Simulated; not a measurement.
## Single-point calculation, with input and output: C$_{2}$H$_{4}$FSi (charge +1)

C$_{2}$H$_{4}$FSi, charge +1, computed with RKS PBE-D4/def2-TZVPP.

The geometry comes from this level: PBE0-D4/def2-TZVP.

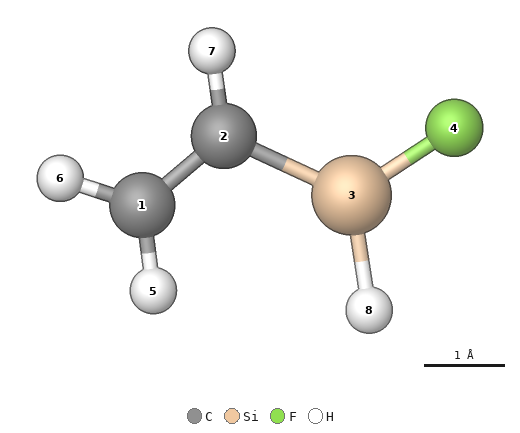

Fig. 1: The input geometry (ball-and-stick view, seen on its broad side; atoms are numbered from 1 in the order of the input). Bond lengths as drawn: C–C 1.35 Å, C–H 1.09 Å, C–Si 1.77 Å, F–Si 1.55 Å and H–Si 1.47 Å.

### The input
```yaml
crystal:
  periodic: [false, false, false]
  atoms:
    - {symbol: C, position_ang: [0.227473, 1.341346, -0.169981]}
    - {symbol: C, position_ang: [0.658996, 0.172608, -0.679123]}
    - {symbol: Si, position_ang: [0.053031, -1.267270, 0.161627]}
    - {symbol: F, position_ang: [0.445768, -2.693364, -0.286896]}
    - {symbol: H, position_ang: [-0.439236, 1.402733, 0.687822]}
    - {symbol: H, position_ang: [0.530921, 2.292037, -0.600310]}
    - {symbol: H, position_ang: [1.324190, 0.122776, -1.535384]}
    - {symbol: H, position_ang: [-0.846899, -1.218376, 1.320949]}
basis:
  gaussian: {orbitals: def2-TZVPP}
total_charge: 1
hamiltonian: {xc: pbe, dispersion: d4}
```

Machine: 2 threads of AMD EPYC, 23 GiB of memory available, shared host.

Launch command:
```bash
dft run in.yaml --threads 2 --pin off --events-out ev --progress --plain --max-ram 4352MiB
```

### Log
```
Functional definition: PBE
  name "PBE"
  cite "Perdew, Burke & Ernzerhof, Phys. Rev. Lett. 77, 3865 (1996) doi:10.1103/PhysRevLett.77.3865"
  parent pbe
  parameter kappa = 0.804
  parameter beta = 0.06672455060314922
  exchange = pbe_x(kappa = kappa, mu = beta*pi^2/3)
  correlation = pbe_c(beta = beta)
1040 factors; their error is unknown
mean field evaluation 1: about -12699.9604 eV, gradient 1.0e2 eV
mean field evaluation 2: about -12634.7763 eV, gradient 1.9e2 eV
mean field evaluation 4: about -12717.6875 eV, gradient 2.2e1 eV
mean field evaluation 8: about -12718.8972 eV, gradient 1.3e-1 eV
mean field evaluation 16: about -12718.8683 eV, gradient 3.8e-4 eV
mean field -12718.86833049 eV, -467.4097899868 hartree, gradient 6.8e-5 eV, S^2 0.000000; 0 other end points of the search recorded, 0 dependent functions left out
reference -12718.86836726 eV, -467.4097913382 hartree; 19, 19 occupied and 172, 172 virtual orbitals, 1040 factors
Total energy: -12718.99380442 eV, -467.4144010690 hartree
```

### Summary

```json
{"quantity": "outcome", "value": "converged"}
{"quantity": "total energy", "value": "−12718.9938 eV"}
{"quantity": "mean-field energy", "value": "−12718.8684 eV"}
{"quantity": "dispersion energy", "value": "−0.1254 eV"}
{"quantity": "SCF solution under orbital rotations", "value": "stable"}
{"quantity": "wall time", "value": "1.6 s (CPU time 2.9 s)"}
{"quantity": "peak memory", "value": "0.21 GiB"}
```
